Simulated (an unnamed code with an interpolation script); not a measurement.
# Density of states of SiO₂: LDA and G₀W₀

SiO₂ in the tetragonal space group I4̄2d; a = 4.748 Å and c = 7.488 Å. LDA levels and G₀W₀ quasiparticle levels, both computed with an electronic-structure code and interpolated to a dense mesh through Wannier functions; each level is drawn as a Gaussian (σ = 0.21 eV), and only the bands next to the gap are shown, the empty ones as far up as the interpolation can be trusted.

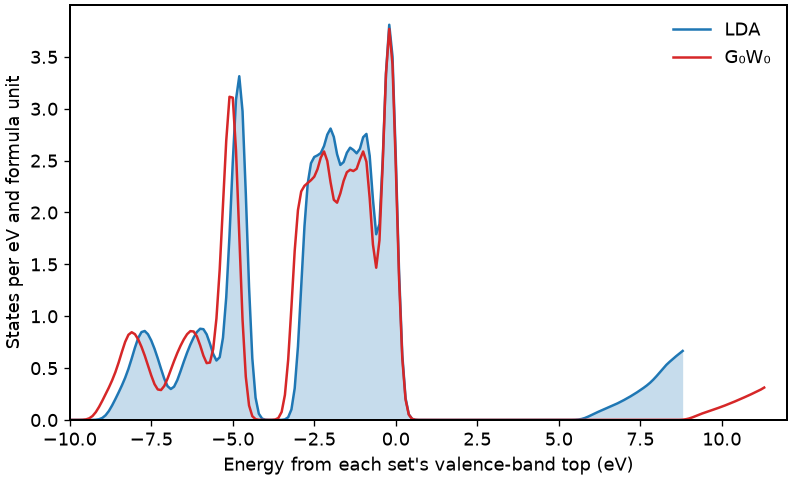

The quasiparticle correction widens the gap from 5.82 to 9.04 eV. Basis and mesh are finite, so the G₀W₀ gap isn't fully converged. It also depends on the LDA levels that it starts from. This is not the usual form of SiO₂, which has the space group P3₁21.

Measured cost of this study's runs, whether or not they are used above (LDA, SiO2, 6 atoms, k-mesh 6×6×6, cutoff 420 eV), all on 1 × NVIDIA H100 80GB HBM3 (shared by up to 6 runs) with 3 threads of AMD EPYC 7R13 (Zen 3), shared host:

| run | empty bands | screening cutoff | frequencies | wall time |
| --- | --- | --- | --- | --- |
| SCF and Wannier overlaps | – | – | – | 8 s |
| G0W0 | 352 | 150 eV | contour deformation | 3.3 min |
